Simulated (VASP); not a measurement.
# Zone-centre vibrations of GaSb

GaSb in the cubic space group F4̄3m, with a = 6.215 Å. Zone-centre modes computed with PBE in VASP (10 × 10 × 10 k-points), at the computed lattice constants. Each line is drawn with a width of 12 cm⁻¹, chosen for the plot; the lines are those of transverse modes, and the longitudinal ones of polar modes lie higher.

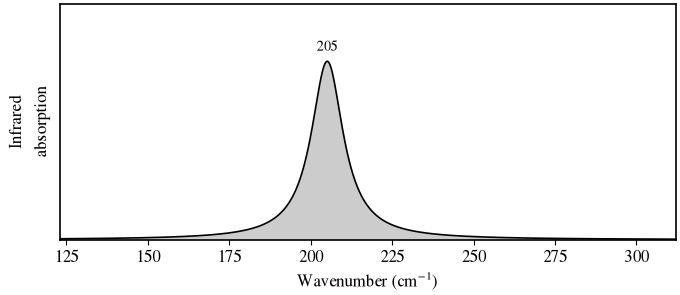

With two atoms in the primitive cell there are 3 optical modes. The two transverse ones lie at 205.1 cm⁻¹; the longitudinal one is lifted by its electric field.

Measured cost: 73 s on 4 MPI ranks of AMD EPYC 9R45 (Zen 5), shared host (VASP, DFPT phonons and dielectric response, PBE, GaSb, 2 atoms, k-mesh 10×10×10, cutoff 450 eV).
